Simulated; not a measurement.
**GaN (P6_3mc): Pb_Ga, q = 0**

Wanted: the geometry of Pb_Ga at charge 0 in GaN (P6_3mc), and the states that it brings. We take a cell of 72 host atoms with 1 Ga taken out and 1 Pb put in.

Program: an electronic-structure code. Level of theory: plane-wave PAW DFT, r2SCAN; relaxation and single points of a defect supercell. Results are calculated unless marked as measured.

## 1. Set-up

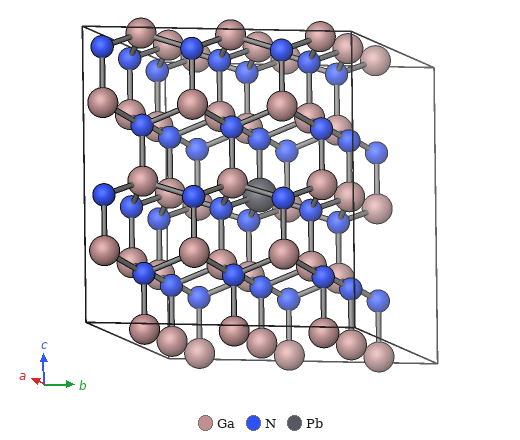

The cell as given, slightly off an axis (gallium pink, nitrogen blue, lead dark grey). Some periodic images of atoms are drawn too.

The cell holds 72 atoms: 35 Ga, 36 N and 1 Pb. Its edges and angles: a = 9.550 Å, b = 9.550 Å, c = 10.368 Å, α = 90.0°, β = 90.0°, γ = 120.0°. It derives from GaN (space group P6_3mc). Nearest the centre at fractional (0.444, 0.556, 0.500): Pb34 at 0.00 Å, N11 at 1.95 Å, N43 at 1.95 Å, N35 at 1.95 Å, N40 at 1.95 Å, Ga9 at 3.18 Å, Ga13 at 3.18 Å, Ga41 at 3.18 Å.

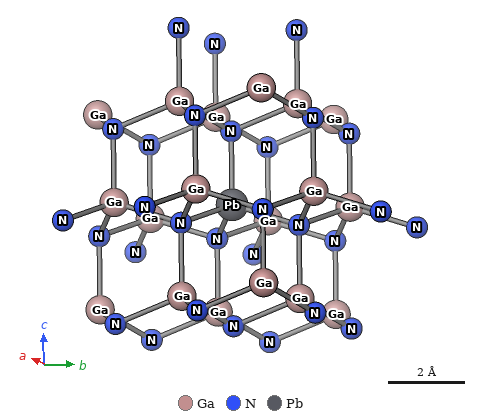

The atoms within 5 Å of the centre.

As a file:

```xyz
72
Lattice="9.5498 0.0000 0.0000 -4.7749 8.2704 0.0000 0.0000 0.0000 10.3677" Properties=species:S:1:pos:R:3 pbc="T T T"
Ga    1.5916    0.9189    2.5873
Ga    0.0000    1.8379    5.1792
N     1.5916    0.9189    4.5405
N     0.0000    1.8379    1.9486
Ga    1.5916    0.9189    7.7711
Ga    0.0000    1.8379   10.3630
N     1.5916    0.9189    9.7243
N     0.0000    1.8379    7.1324
Ga    0.0000    3.6757    2.5873
Ga   -1.5916    4.5947    5.1792
N     0.0000    3.6757    4.5405
N    -1.5916    4.5947    1.9486
Ga    0.0000    3.6757    7.7711
Ga   -1.5916    4.5947   10.3630
N     0.0000    3.6757    9.7243
N    -1.5916    4.5947    7.1324
Ga   -1.5916    6.4325    2.5873
Ga   -3.1833    7.3515    5.1792
N    -1.5916    6.4325    4.5405
N    -3.1833    7.3515    1.9486
Ga   -1.5916    6.4325    7.7711
Ga   -3.1833    7.3515   10.3630
N    -1.5916    6.4325    9.7243
N    -3.1833    7.3515    7.1324
Ga    4.7749    0.9189    2.5873
Ga    3.1833    1.8379    5.1792
N     4.7749    0.9189    4.5405
N     3.1833    1.8379    1.9486
Ga    4.7749    0.9189    7.7711
Ga    3.1833    1.8379   10.3630
N     4.7749    0.9189    9.7243
N     3.1833    1.8379    7.1324
Ga    3.1833    3.6757    2.5873
Pb    1.5916    4.5947    5.1792
N     3.1833    3.6757    4.5405
N     1.5916    4.5947    1.9486
Ga    3.1833    3.6757    7.7711
Ga    1.5916    4.5947   10.3630
N     3.1833    3.6757    9.7243
N     1.5916    4.5947    7.1324
Ga    1.5916    6.4325    2.5873
Ga    0.0000    7.3515    5.1792
N     1.5916    6.4325    4.5405
N     0.0000    7.3515    1.9486
Ga    1.5916    6.4325    7.7711
Ga    0.0000    7.3515   10.3630
N     1.5916    6.4325    9.7243
N     0.0000    7.3515    7.1324
Ga    7.9582    0.9189    2.5873
Ga    6.3665    1.8379    5.1792
N     7.9582    0.9189    4.5405
N     6.3665    1.8379    1.9486
Ga    7.9582    0.9189    7.7711
Ga    6.3665    1.8379   10.3630
N     7.9582    0.9189    9.7243
N     6.3665    1.8379    7.1324
Ga    6.3665    3.6757    2.5873
Ga    4.7749    4.5947    5.1792
N     6.3665    3.6757    4.5405
N     4.7749    4.5947    1.9486
Ga    6.3665    3.6757    7.7711
Ga    4.7749    4.5947   10.3630
N     6.3665    3.6757    9.7243
N     4.7749    4.5947    7.1324
Ga    4.7749    6.4325    2.5873
Ga    3.1833    7.3515    5.1792
N     4.7749    6.4325    4.5405
N     3.1833    7.3515    1.9486
Ga    4.7749    6.4325    7.7711
Ga    3.1833    7.3515   10.3630
N     4.7749    6.4325    9.7243
N     3.1833    7.3515    7.1324
```

The host's dielectric constants go in as inputs: (5.83, 5.83, 6.02) for the electrons alone, (10.10, 10.10, 11.19) with the ions, computed on the host (DFPT, PBEsol, on the r2SCAN cell), and a cell off the functional's own equilibrium shifts the ionic part.

The cell's shortest repeat is 9.5 Å.

Spin is on, and the cell's moment is fixed at 1 μB.

## 2. Geometry, r2SCAN

Each atom starts 0.05 Å or so off its site in a random direction: a symmetric start keeps its symmetry, and would miss off-centre moves and Jahn–Teller distortions. Forces are taken at one point at (¼, ¼, ¼). The electron count is odd, so at least one spin is unpaired; this run locks the moment at 1 μB.

The input, q0_M1.relax/input.yaml:

```yaml
crystal:
  lattice:
    - [9.54981763, 0.0, 0.0]
    - [-4.77490882, 8.27038467, 0.0]
    - [0.0, 0.0, 10.36766323]
  atoms:
    - { symbol: Ga, position: [0.22222222, 0.11111111, 0.24955312] }
    - { symbol: Ga, position: [0.11111111, 0.22222222, 0.49955312] }
    - { symbol: "N", position: [0.22222222, 0.11111111, 0.43794688] }
    - { symbol: "N", position: [0.11111111, 0.22222222, 0.18794688] }
    - { symbol: Ga, position: [0.22222222, 0.11111111, 0.74955312] }
    - { symbol: Ga, position: [0.11111111, 0.22222222, 0.99955312] }
    - { symbol: "N", position: [0.22222222, 0.11111111, 0.93794688] }
    - { symbol: "N", position: [0.11111111, 0.22222222, 0.68794688] }
    - { symbol: Ga, position: [0.22222222, 0.44444444, 0.24955312] }
    - { symbol: Ga, position: [0.11111111, 0.55555556, 0.49955312] }
    - { symbol: "N", position: [0.22222222, 0.44444444, 0.43794688] }
    - { symbol: "N", position: [0.11111111, 0.55555556, 0.18794688] }
    - { symbol: Ga, position: [0.22222222, 0.44444444, 0.74955312] }
    - { symbol: Ga, position: [0.11111111, 0.55555556, 0.99955312] }
    - { symbol: "N", position: [0.22222222, 0.44444444, 0.93794688] }
    - { symbol: "N", position: [0.11111111, 0.55555556, 0.68794688] }
    - { symbol: Ga, position: [0.22222222, 0.77777778, 0.24955312] }
    - { symbol: Ga, position: [0.11111111, 0.88888889, 0.49955312] }
    - { symbol: "N", position: [0.22222222, 0.77777778, 0.43794688] }
    - { symbol: "N", position: [0.11111111, 0.88888889, 0.18794688] }
    - { symbol: Ga, position: [0.22222222, 0.77777778, 0.74955312] }
    - { symbol: Ga, position: [0.11111111, 0.88888889, 0.99955312] }
    - { symbol: "N", position: [0.22222222, 0.77777778, 0.93794688] }
    - { symbol: "N", position: [0.11111111, 0.88888889, 0.68794688] }
    - { symbol: Ga, position: [0.55555556, 0.11111111, 0.24955312] }
    - { symbol: Ga, position: [0.44444444, 0.22222222, 0.49955312] }
    - { symbol: "N", position: [0.55555556, 0.11111111, 0.43794688] }
    - { symbol: "N", position: [0.44444444, 0.22222222, 0.18794688] }
    - { symbol: Ga, position: [0.55555556, 0.11111111, 0.74955312] }
    - { symbol: Ga, position: [0.44444444, 0.22222222, 0.99955312] }
    - { symbol: "N", position: [0.55555556, 0.11111111, 0.93794688] }
    - { symbol: "N", position: [0.44444444, 0.22222222, 0.68794688] }
    - { symbol: Ga, position: [0.55555556, 0.44444444, 0.24955312] }
    - { symbol: Pb, position: [0.44444444, 0.55555556, 0.49955312] }
    - { symbol: "N", position: [0.55555556, 0.44444444, 0.43794688] }
    - { symbol: "N", position: [0.44444444, 0.55555556, 0.18794688] }
    - { symbol: Ga, position: [0.55555556, 0.44444444, 0.74955312] }
    - { symbol: Ga, position: [0.44444444, 0.55555556, 0.99955312] }
    - { symbol: "N", position: [0.55555556, 0.44444444, 0.93794688] }
    - { symbol: "N", position: [0.44444444, 0.55555556, 0.68794688] }
    - { symbol: Ga, position: [0.55555556, 0.77777778, 0.24955312] }
    - { symbol: Ga, position: [0.44444444, 0.88888889, 0.49955312] }
    - { symbol: "N", position: [0.55555556, 0.77777778, 0.43794688] }
    - { symbol: "N", position: [0.44444444, 0.88888889, 0.18794688] }
    - { symbol: Ga, position: [0.55555556, 0.77777778, 0.74955312] }
    - { symbol: Ga, position: [0.44444444, 0.88888889, 0.99955312] }
    - { symbol: "N", position: [0.55555556, 0.77777778, 0.93794688] }
    - { symbol: "N", position: [0.44444444, 0.88888889, 0.68794688] }
    - { symbol: Ga, position: [0.88888889, 0.11111111, 0.24955312] }
    - { symbol: Ga, position: [0.77777778, 0.22222222, 0.49955312] }
    - { symbol: "N", position: [0.88888889, 0.11111111, 0.43794688] }
    - { symbol: "N", position: [0.77777778, 0.22222222, 0.18794688] }
    - { symbol: Ga, position: [0.88888889, 0.11111111, 0.74955312] }
    - { symbol: Ga, position: [0.77777778, 0.22222222, 0.99955312] }
    - { symbol: "N", position: [0.88888889, 0.11111111, 0.93794688] }
    - { symbol: "N", position: [0.77777778, 0.22222222, 0.68794688] }
    - { symbol: Ga, position: [0.88888889, 0.44444444, 0.24955312] }
    - { symbol: Ga, position: [0.77777778, 0.55555556, 0.49955312] }
    - { symbol: "N", position: [0.88888889, 0.44444444, 0.43794688] }
    - { symbol: "N", position: [0.77777778, 0.55555556, 0.18794688] }
    - { symbol: Ga, position: [0.88888889, 0.44444444, 0.74955312] }
    - { symbol: Ga, position: [0.77777778, 0.55555556, 0.99955312] }
    - { symbol: "N", position: [0.88888889, 0.44444444, 0.93794688] }
    - { symbol: "N", position: [0.77777778, 0.55555556, 0.68794688] }
    - { symbol: Ga, position: [0.88888889, 0.77777778, 0.24955312] }
    - { symbol: Ga, position: [0.77777778, 0.88888889, 0.49955312] }
    - { symbol: "N", position: [0.88888889, 0.77777778, 0.43794688] }
    - { symbol: "N", position: [0.77777778, 0.88888889, 0.18794688] }
    - { symbol: Ga, position: [0.88888889, 0.77777778, 0.74955312] }
    - { symbol: Ga, position: [0.77777778, 0.88888889, 0.99955312] }
    - { symbol: "N", position: [0.88888889, 0.77777778, 0.93794688] }
    - { symbol: "N", position: [0.77777778, 0.88888889, 0.68794688] }
  host:
    repeats: [3, 3, 2]
    atoms:
      - { symbol: Ga, position: [0.66666667, 0.33333333, 0.49910624] }
      - { symbol: Ga, position: [0.33333333, 0.66666667, 0.99910624] }
      - { symbol: "N", position: [0.66666667, 0.33333333, 0.87589376] }
      - { symbol: "N", position: [0.33333333, 0.66666667, 0.37589376] }
basis:
  ecutwfc: 500
  xc_grid: 2
hamiltonian:
  xc: r2scan
  pseudopotentials: { kind: paw, paw: { folder: soft_1 } }
kpoints:
  mp_grid: { grid: [1, 1, 1], shift: [0.25, 0.25, 0.25] }
magnetization:
  spin_polarized: true
  initial_magnetization: 1
  spin_locking: { lock_magnetization: hard }
scf:
  occupations: { method: fixed }
  max_iter: 100
output:
  forces: true
  charged_corrections:
    epsilon: [5.83, 5.83, 6.02]
    static_epsilon: [10.1, 10.1, 11.19]
    defect_position: [0.444444, 0.555556, 0.499553]
relax:
  f_tol: 0.02
  max_steps: 80
  random_displacement: { amplitude: 0.05, seed: 2141 }
checkpoint:
  write: "../q0_M1.relax.run"
  compress: false
  write_wavefunctions: true
  write_every: 100000
```

The run is started by

```bash
dft run input.yaml --threads 4 --pin off --max-ram 15073MiB --backend cpu --events-out ev --progress --plain --runs-dir out
```

Numbers of over 12 decimals in the logs are rounded to 6 here.

The program printed:

```text
[... repeated set-up lines and file paths are left out, and long positions are rounded to six places ...]
Warning: This run holds its total moment fixed (magnetization.spin_locking.lock_magnetization: hard) and mixes its density by anderson or broyden (scf.mixing.algorithm, typed or taken by auto). [...]
Engine: dft, aarch64-unknown-linux-gnu
Pseudopotentials: kind: paw
Pseudopotential: Ga, paw, valence charge 13, recommended cutoff 500 eV (meta_gga), soft_1/Ga.paw
Pseudopotential: N, paw, valence charge 5, recommended cutoff 500 eV (meta_gga), soft_1/N.paw
Pseudopotential: Pb, paw, valence charge 14, recommended cutoff 500 eV (meta_gga), soft_1/Pb.paw
Functional definition: r2SCAN
  parameter k0 = 0.174
  parameter k1 = 0.065
  parameter a1 = 4.9479
  exchange = r2scan_x(k0 = k0, k1 = k1, a1 = a1)
  correlation = r2scan_c
Crystal: 72 atoms, lattice volume = 818.845 Å³
Basis set: ecut = 500 eV, 20899 PW (Γ), exchange–correlation on 144×144×160 points (8 copies of the dense FFT grid, shifted against one another)
Bands: 397, of which v1, the nominal top of the filled ones, is band 325 counted from 1 (324 counted from 0)
Symmetry: 1 space group operations
k-points: 1
Non-local potential: Ga, projectors of the file, l = 0: 2, l = 1: 2, l = 2: 3, l = 3: 1
Non-local potential: N, projectors of the file, l = 0: 2, l = 1: 2, l = 2: 1
Non-local potential: Pb, projectors of the file, l = 0: 2, l = 1: 2, l = 2: 2, l = 3: 1
PAW form: soft (Blöchl's): semilocal exchange-correlation on the pseudo side does not see the compensation charge
PAW frozen core: Ga, regenerated for the run's functional (the file was generated under x = pbe(κ = 0.804, μ = 0.219515), c = pbe(β = 0.066725))
PAW frozen core: N, regenerated for the run's functional (the file was generated under x = pbe(κ = 0.804, μ = 0.219515), c = pbe(β = 0.066725))
PAW frozen core: Pb, regenerated for the run's functional (the file was generated under x = pbe(κ = 0.804, μ = 0.219515), c = pbe(β = 0.066725))
PAW one-centre angular grid: Ga, 590 points (default); XC on 160 Gauss nodes
PAW one-centre angular grid: N, 302 points (default); XC on 160 Gauss nodes
PAW one-centre angular grid: Pb, 590 points (default); XC on 160 Gauss nodes
Initial density: superposition of atomic densities (chi_scale 0.1, normalization cell, long waves kept (reshape's long-wave potential 0.34 eV rms))
Starting moments: Σ|m| = 1 μB on 72 of 72 sites
Initial wavefunctions: pseudopotential atomic-orbital guess
Functional: x = r2scan, c = r2scan; τ floored in thin density (d = 2e-4 eV/Å³)
SCF iter   1: F=—  HF=-158494.562936 eV  |F-HF|=—  |Δ(HF+E_count)|=         —  Δρ=5.96e-2 (↑5.79e-2 ↓5.96e-2)  dr2=9.93e1  dr2_τ=2.68e0  dr2_m=2.01e-2  M=1.000 μB ∫|m|=1.036 μB  β_m=1.20  ethr=3.10e-3  ⟨swp⟩=5.0  Hψ=2718  notcnv=0  defer=138
preconditioner: auto → Resta (q_TF=auto, 2.625 Å⁻¹)  ε∞=4.4  [insulator: Δε(μ)=0.784 eV  Ē_g=17.947 eV  n_scr=236 (ndim 8)  ℏωp=33.1 eV  f_vac=0.000  ε∞_Penn≈4.4]
spin=Collinear: Resta preconditioning applied to the charge; magnetization (m = ρ↑ − ρ↓) channel mixes plain (no charge-response kernel on spin).
SCF iter   2: F=—  HF=-158477.852019 eV  |F-HF|=—  |Δ(HF+E_count)|=    1.67e1  Δρ=3.73e-2 (↑3.73e-2 ↓3.68e-2)  dr2=3.59e1  dr2_τ=1.39e-1  dr2_m=9.98e-4  M=1.000 μB ∫|m|=1.093 μB  β_m=1.20  ethr=3.10e-3  ⟨swp⟩=3.0  Hψ=1517  notcnv=0  defer=140  κ⁻¹=1.0e0(r=1)
SCF iter   3: F=—  HF=-158474.213818 eV  |F-HF|=—  |Δ(HF+E_count)|=    3.64e0  Δρ=1.70e-2 (↑1.66e-2 ↓1.70e-2)  dr2=5.49e0  dr2_τ=3.17e-2  dr2_m=2.18e-3  M=1.000 μB ∫|m|=1.186 μB  β_m=1.20  ethr=3.10e-3  ⟨swp⟩=4.0  Hψ=1357  notcnv=0  defer=132  κ⁻¹=7.6e-2(r=2)
[...]
relax step   6: F+E_penalty+E_count = -158479.46357394 eV  Δ(F+E_penalty+E_count) = -4.161e-4 eV  max|allowed force component| = 2.068e-2 eV/Å  Δτ_max = 0.0150 Å  (8 SCF iters, accepted)
relax step   7: F+E_penalty+E_count = -158479.46371792 eV  Δ(F+E_penalty+E_count) = -1.440e-4 eV  max|allowed force component| = 6.990e-3 eV/Å  Δτ_max = 0.0042 Å  (7 SCF iters, accepted)
NSCF: frozen V_eff on 1 k-points
[...]
SCF 8 converged in 2 iterations: F = -158479.463718 eV  dr2 = 8.87e-9
NSCF: frozen V_eff on 1 k-points
[...]
SCF converged after 2 iterations
Stability not checked: this state was not tested for a lower state beside it, because the mixer in use, unlike msr1, does not test its closes by its own steps (another_mixer; see scf.mixing.algorithm and scf.lower_state_search)
Magnetization: 1.0000 μB (325.0000 up, 324.0000 down)
Absolute magnetization: 1.2203 μB (∫|ρ↑−ρ↓|, with the PAW one-centre terms)
Spin contamination: 0.0065 ħ² per cell (⟨S²⟩ above its minimum at these occupations)
Per-site moments (μB) at R_I (Å): [(7.427864661198672e-5, 0.799736), (-0.00072786, 0.787420), (0.00025094, 0.802255), [... 69 left out ...]
Free energy (F): -158479.463718 eV
Harris-Foulkes:  -158479.463718 eV  (|F-HF|=1.80e-8)
Internal energy: -158479.463718 eV  (E = F + TS)
E sigma→0 (E₀):  -158479.463718 eV
Fermi energy:    11.778922 (↑ 11.778922, ↓ 9.433156) eV
--- Per-component energies (eV) ---
  E_band       = -413.644115
  E_kinetic    = 8858.501746
  E_local      = -50474.405005  (includes V_loc(G=0)·N_el)
  E_nonlocal   = -1509.831925
  E_hartree    = 31852.514356
  E_xc         = -4313.674366
  E_vxc        = -5144.120206  (∫ρ·V_xc dr)
  E_paw        = -85506.165659  (= ΣΔE_a)
  E_vpaw       = -16131.716969  (= ΣTr[D̂ρ^β])
  E_aug_tail   = 0.000839  (compensation charges beyond the density's cutoff)
  E_vtau       = 282.898837  (kinetic-family band-sum trace: ∫τ·v_τ [+ j·A + Jᵃ·Aᵃ] dr)
  E_ewald      = -57363.447386
  E_core_change = -22.956318  (= ΣΔE_core)
  E_smearing   = -0.000000  (= −TS)
  E_closure    = 0.000000  (closes the sum)
  Σ components = -158479.463718   (vs F -158479.463718, Δ=0.00e0)
--- Forces (eV/Å), atoms counted from 1 ---
  atom   1  Ga     0.00070949    -0.00046501    -0.00040952
  atom   2  Ga     0.00048666     0.00024680     0.00085031
  [... 6 atoms left out ...]
  atom   9  Ga    -0.00108224    -0.00118185    -0.00023646
  [... 1 atom left out ...]
  atom  11  N      0.00018775    -0.00132974    -0.00098034
  [... 1 atom left out ...]
  atom  13  Ga     0.00155313     0.00066671    -0.00132127
  [... 19 atoms left out ...]
  atom  33  Ga     0.00139474    -0.00112429    -0.00087687
  atom  34  Pb     0.00096778    -0.00148901     0.00706032
  atom  35  N      0.00110487    -0.00062912     0.00094836
  [... 4 atoms left out ...]
  atom  40  N      0.00102231    -0.00024093    -0.00139054
  atom  41  Ga     0.00012051     0.00102917    -0.00081820
  [... 1 atom left out ...]
  atom  43  N      0.00131108     0.00133638    -0.00117972
  [... 1 atom left out ...]
  atom  45  Ga     0.00007954    -0.00162790    -0.00118677
  [... 27 atoms left out ...]
  max |Σ_I F_I| component: 6.18e-3 eV/Å
--- Band table (eV) ---
  k-point 0 ↑: bands = ["-7.1190", "-7.0796", "-7.0193", "-6.9205", [... 389 left out ...] "18.9225", "18.9763", "19.0863", "19.1744"]
  k-point 0 ↓: bands = ["-7.0106", "-6.9511", "-6.9010", "-6.8446", [... 389 left out ...] "18.9479", "19.0019", "19.1019", "19.1877"]
--- Relaxed structure (7 steps of the walk, 7 accepted, 0 SCFs on fresh bases) ---
  F+E_penalty+E_count = -158479.46371792 eV   max|allowed force component| = 6.990e-3 eV/Å
  atoms:
    - { symbol: Ga, position: [0.222326, 0.110565, 0.248995] }
    - { symbol: Ga, position: [0.107091, 0.218563, 0.499128] }
    [... 6 atoms left out ...]
    - { symbol: Ga, position: [0.217999, 0.441956, 0.242251] }
    [... 1 atom left out ...]
    - { symbol: N, position: [0.192202, 0.429291, 0.426362] }
    [... 1 atom left out ...]
    - { symbol: Ga, position: [0.217629, 0.441845, 0.756594] }
    [... 19 atoms left out ...]
    - { symbol: Ga, position: [0.557918, 0.442225, 0.242500] }
    - { symbol: Pb, position: [0.443494, 0.556322, 0.502333] }
    - { symbol: N, position: [0.569080, 0.431089, 0.426902] }
    [... 4 atoms left out ...]
    - { symbol: N, position: [0.444701, 0.555435, 0.720845] }
    - { symbol: Ga, position: [0.558157, 0.782096, 0.242297] }
    [... 1 atom left out ...]
    - { symbol: N, position: [0.570626, 0.807586, 0.426441] }
    [... 1 atom left out ...]
    - { symbol: Ga, position: [0.558289, 0.782533, 0.756603] }
    [... 27 atoms left out ...]
```

Elapsed: 7.4 min, on 4 threads of Arm Neoverse V2, shared host; peak memory 5 GiB.

The steps of the relaxation:

| step | energy less that of the first step (eV) | largest force component (eV/Å) |
| --- | --- | --- |
| 1 | 0.0000 | 7.8149 |
| 2 | -4.2925 | 2.5563 |
| 3 | -5.5288 | 0.2218 |
| 4 | -5.5497 | 0.0431 |
| 5 | -5.5499 | 0.0406 |
| 6 | -5.5503 | 0.0207 |
| 7 | -5.5505 | 0.0070 |

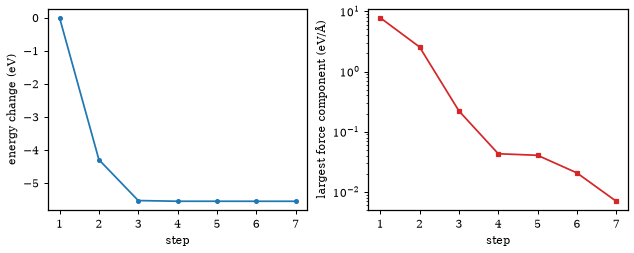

Energy and largest force along the relaxation.

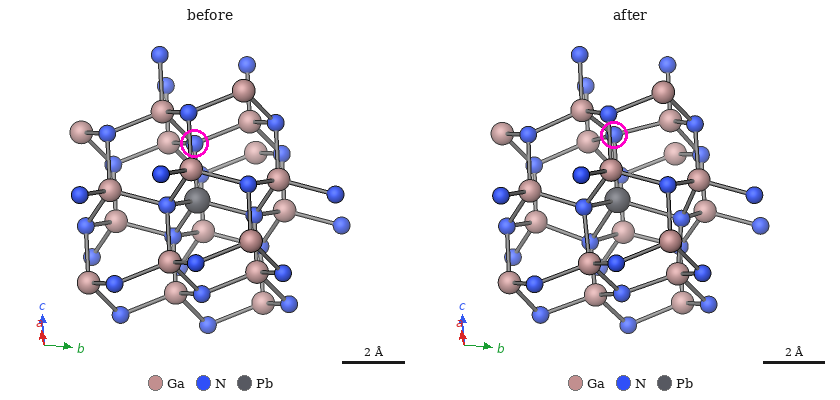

Before and after: the atoms that start within 5 Å of the centre. N40, which moves most, is ringed if it is among them.

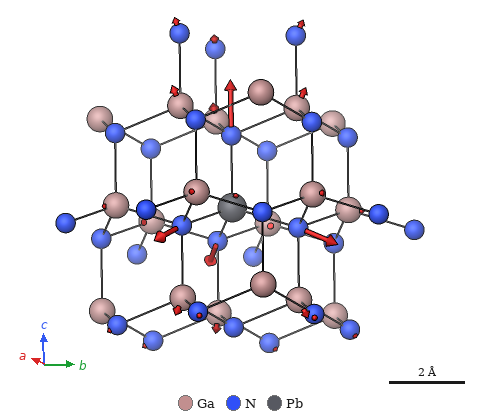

Displacements in the relaxation from the typed sites near the centre, exaggerated, the mean shift taken out; the longest in the cell stands for 0.35 Å.

The atoms that moved most (Å, from the sites as typed, ahead of the random displacement, the mean shift of all atoms taken out):

| atom | dx | dy | dz | length |
| --- | --- | --- | --- | --- |
| N40 | 0.003 | -0.001 | 0.345 | 0.345 |
| N11 | -0.215 | -0.126 | -0.116 | 0.274 |
| N43 | 0.001 | 0.246 | -0.115 | 0.272 |
| N35 | 0.193 | -0.111 | -0.110 | 0.248 |
| Ga45 | 0.003 | 0.039 | 0.077 | 0.087 |
| Ga37 | 0.037 | -0.021 | 0.075 | 0.087 |
| Ga13 | -0.032 | -0.022 | 0.077 | 0.086 |
| Ga9 | -0.029 | -0.021 | -0.071 | 0.080 |

The largest force component ends at 0.0070 eV/Å, within the tolerance of 0.02 eV/Å. The energy fell by 5.55 eV, counted from the randomly displaced start.

Neighbours of Pb34 at the end:

| atom | distance (Å) |
| --- | --- |
| N35 | 2.217 |
| N43 | 2.222 |
| N11 | 2.223 |
| N40 | 2.266 |
| Ga10 | 3.212 |
| Ga42 | 3.213 |
| Ga2 | 3.219 |
| Ga66 | 3.221 |
| Ga26 | 3.227 |
| Ga58 | 3.228 |
| Ga13 | 3.231 |
| Ga45 | 3.233 |
| Ga37 | 3.245 |
| N36 | 3.254 |
| Ga9 | 3.279 |
| Ga41 | 3.279 |

[end of part 1 of 2]

[Logs are printed without paths, hosts, clocks, repeated set-up lines and the standing remarks that a program may print on its own settings, such as how far it seeks lower states.]

[Hosts, paths, dates, database ids (printed as entryN), source tags and the programs' standing remarks are cut or masked in the printed files.]

[A defect's name tells the site on which it was built; relaxed atoms can leave that site.]

[For some hosts the program warned that the k-mesh of the response run may be too coarse for force constants and the static dielectric constant; such warnings are not shown here.]
